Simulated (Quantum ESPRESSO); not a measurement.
# A series of single points on Ni$_{3}$Si

System: Ni$_{3}$Si (4 atoms in the cell).
Method: Kohn-Sham DFT of a periodic cell, AM05, PseudoDojo 0.4.1 SR PBE standard, spin-polarised (Quantum ESPRESSO 7.5).

The 7 runs differ only in the geometry, by an even scaling of the cell at fixed fractional positions. The structure derives from an entry of the Crystallography Open Database.

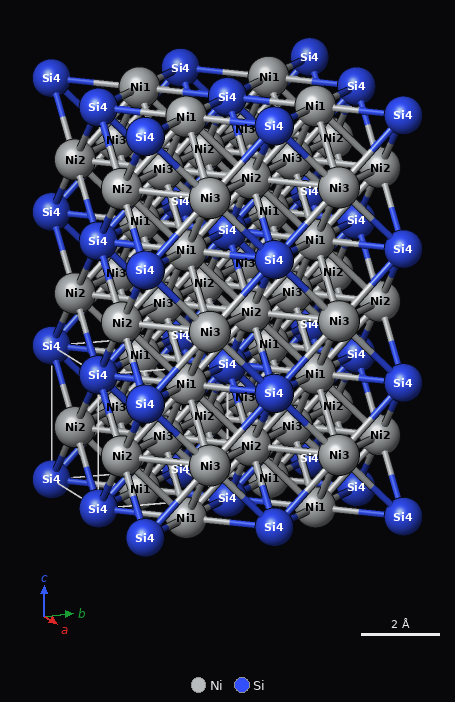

Figure 1. The structure of run 4 (ball-and-stick view of the cell of the calculation, repeated 2 × 2 × 3, seen slightly off an axis; atoms are numbered from 1 in the order of the input). An atom can appear more than once, as a periodic image.

## Input of run 4
```
&CONTROL
  calculation = 'scf'
  prefix = 'pwscf'
  outdir = './tmp'
  pseudo_dir = './pseudo'
  tprnfor = .true.
  tstress = .true.
  disk_io = 'nowf'
/
&SYSTEM
  ibrav = 0
  nat = 4
  ntyp = 2
  ecutwfc = 98
  nbnd = 42
  input_dft = 'XC-000I-000I-120L-135L-000I-000I'
  occupations = 'smearing'
  smearing = 'fd'
  degauss = 0.00367493
  nspin = 2
  starting_magnetization(1) = 0.0556
  starting_magnetization(2) = 0
/
&ELECTRONS
  conv_thr = 8d-10
  electron_maxstep = 120
  mixing_beta = 0.3
/
ATOMIC_SPECIES
Ni    58.6934 Ni.upf
Si    28.0850 Si.upf
CELL_PARAMETERS angstrom
   3.5420000000    0.0000000000    0.0000000000
   0.0000000000    3.5420000000    0.0000000000
   0.0000000000    0.0000000000    3.5420000000
ATOMIC_POSITIONS crystal
Ni     0.5000000000    0.5000000000    0.0000000000
Ni     0.5000000000    0.0000000000    0.5000000000
Ni     0.0000000000    0.5000000000    0.5000000000
Si     0.0000000000    0.0000000000    0.0000000000
K_POINTS automatic
4 4 4 0 0 0
```

Command:
```bash
OMP_NUM_THREADS=1 pw.x -in pw.in > pw.out
```

Run 3 differs from it as follows:
```diff
-   3.5420000000    0.0000000000    0.0000000000
-   0.0000000000    3.5420000000    0.0000000000
-   0.0000000000    0.0000000000    3.5420000000
+   3.5182274716    0.0000000000    0.0000000000
+   0.0000000000    3.5182274716    0.0000000000
+   0.0000000000    0.0000000000    3.5182274716
```

## Results, with one run withheld

| run | volume per atom (Å³) | free energy per atom, from the lowest run given (meV) | pressure (GPa) |
| --- | --- | --- | --- |
| 1 | 10.443 | 0.00 | −3.24 |
| 2 | 10.665 | 7.68 | −7.82 |
| 3 | 10.887 | ? | ? |
| 4 | 11.109 | 40.27 | −15.45 |
| 5 | 11.331 | 63.86 | −18.60 |
| 6 | 11.554 | 91.55 | −21.36 |
| 7 | 11.776 | 122.85 | −23.82 |

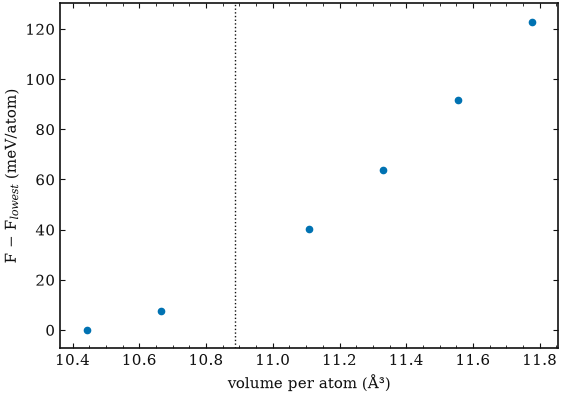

Figure 2. Free energy per atom of the runs given; the dotted line marks run 3.

Fit the runs given and predict run 3.

A cubic polynomial in V^(−2/3) (the Birch–Murnaghan form), fitted to the 6 runs given, misses them by at most 0.04 meV per atom. With x = V^(−2/3) − 0.20061 Å⁻², it reads F = 42.249 − 8155.5 x + 3.7224e+05 x² + 7.8664e+05 x³ (meV per atom). At run 3 it gives 21.35 meV per atom, and the run itself gives 21.33. The slope of the fit gives a pressure −dF/dV of −11.84 GPa there, and the run prints −11.87 GPa. The fit has no minimum inside this range.

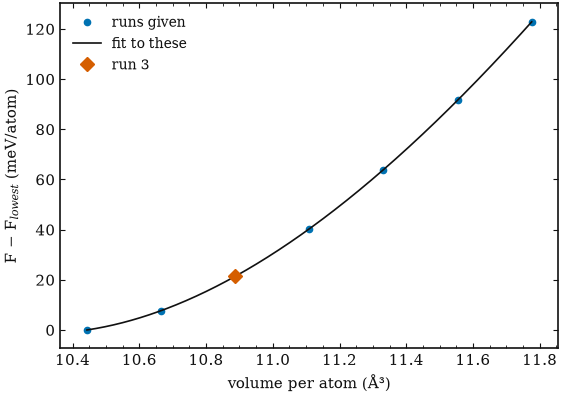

Figure 3. The fit and the withheld run.

## Some lines of the output (run 3)
```
[...]
     total energy              =   -1013.54129302 Ry
     total energy              =   -1013.54146552 Ry
     total energy              =   -1013.54175420 Ry
     total energy              =   -1013.54175782 Ry
     total energy              =   -1013.54175405 Ry
     total energy              =   -1013.54177212 Ry
     total energy              =   -1013.54179232 Ry
     total energy              =   -1013.54179263 Ry
     total energy              =   -1013.54179283 Ry
     the Fermi energy is    17.5364 ev
!    total energy              =   -1013.54179283 Ry
     The total energy is F=E-TS. E is the sum of the following terms:
     Computing stress (Cartesian axis) and pressure
          total   stress  (Ry/bohr**3)                   (kbar)     P=     -118.72
```

Notes: Further notes kept with the run: potentials made for another functional. Points of doubt noted for this run: coarse mesh; potentials made for another functional.

Time and hardware: 7 timed runs behind this (AM05 single point; inputs of 4 atoms) took 52 to 58 s of wall time each (median 55 s), on one thread of Intel Xeon Platinum 8581C (Emerald Rapids). The hosts were shared with other jobs.
